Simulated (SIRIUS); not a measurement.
```
Zr Se S
1.0
     3.75002    0.00000    0.00000
    -1.87501    3.24762    0.00000
     0.00000    0.00000    6.23482
Zr Se S
1 1 1
Direct
  0.00000 0.00000 0.01251
  0.66667 0.33333 0.75338
  0.33333 0.66667 0.23411
```

Space group P3m1; a structure from a database of computed crystals, not necessarily the ambient phase.

These are results of Kohn-Sham DFT of a periodic cell, PBEsol, all-electron FP-LAPW in SIRIUS 7.12.0, not measurements.

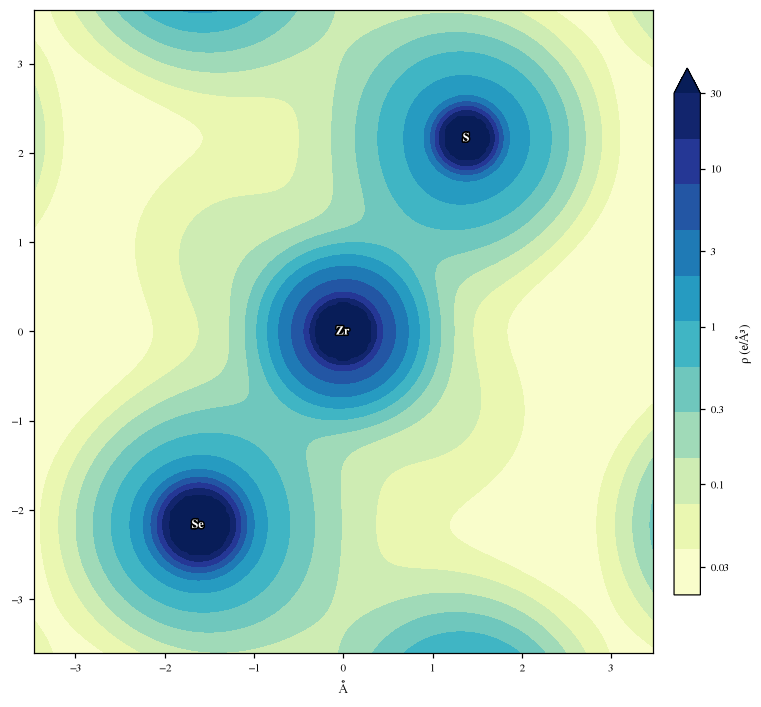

ZrSeS. Total electron density on the (110) plane of the conventional cell.

The calculation treats all electrons.

### Describe what can be read from this map.

The plane passes through Zr, Se and S nuclei.
Zr–S (2.57 Å): ρ is about 0.43 e/Å³ halfway.
Zr–Se (2.70 Å): the density is about 0.39 e/Å³ at the midpoint.
Between the atoms the lowest density in this plane is 0.008 e/Å³.

### Does the calculation give a band gap?

It is gapped, with a Kohn–Sham gap of 0.65 eV on the k-point mesh (the band edges may lie off the mesh, which would make the gap smaller).

Time and hardware: the PBEsol single point behind this (3 atoms in its input) took 3.4 min of wall time on one thread of Arm Neoverse V1. The host was shared with other jobs, which can slow a run.
